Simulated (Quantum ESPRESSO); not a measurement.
# CdS: phonon dispersion

Hawleyite (CdS) in the cubic space group F4̄3m, with a = 5.762 Å. The plot shows phonons computed with LDA in Quantum ESPRESSO by linear response on a 4 × 4 × 4 mesh of wavevectors (a plane-wave cutoff of 544 eV and 8 × 8 × 8 k-points), at the computed lattice constants. Acoustic and optical branches have colours of their own. The density of states beside it is slightly smoothed.

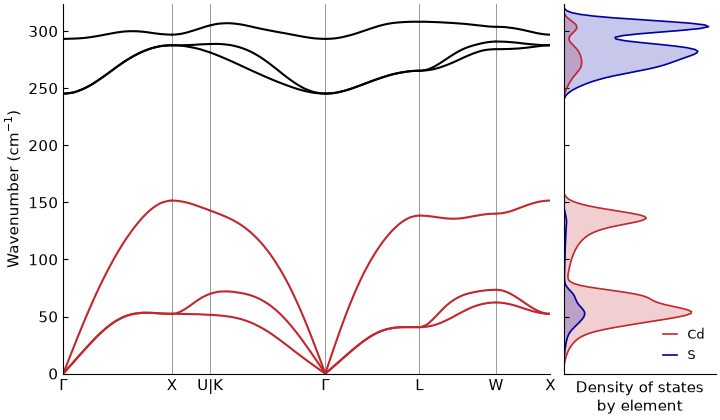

## Questions

1. What is the highest frequency on the path, in cm⁻¹ and in THz?
2. How many atoms does the primitive cell hold, judging by the number of branches?
3. What is the widest gap in the spectrum on these lines?
4. Which of the acoustic branches coincide along a line from Γ?

## Answers

1. 308 cm⁻¹, which is 9.24 THz.
2. Two: there are 6 branches, three for each atom.
3. It runs from 152 to 245 cm⁻¹, with three branches below it.
4. Along Γ–X, for example, the two lowest branches coincide: they are the transverse acoustic pair, which reaches 52.4 cm⁻¹ at X.

Cd has most of the kinetic energy under the gap (about 90 %), S over it (about 90 %).

Measured cost of this study's runs, whether or not they are used above (LDA, CdS, 2 atoms, k-mesh 8×8×8, cutoff 40 Ry), on shared hosts:

| program | run | q-mesh | hardware | wall time |
| --- | --- | --- | --- | --- |
| Quantum ESPRESSO's pw.x | SCF | – | 4 MPI ranks of Arm Neoverse V1 | 5.2 s |
| Quantum ESPRESSO's ph.x | phonons by linear response | 4×4×4 | 4 MPI ranks of Arm Neoverse V1 | 31 min |
| Quantum ESPRESSO's matdyn.x | phonon dispersion | 4×4×4 | 1 thread of Arm Neoverse V1 | 0.49 s |

Each time is that of one step. Some steps read the files of earlier runs, which need not all be listed here.

[This study's Quantum ESPRESSO runs used version 7.5.]
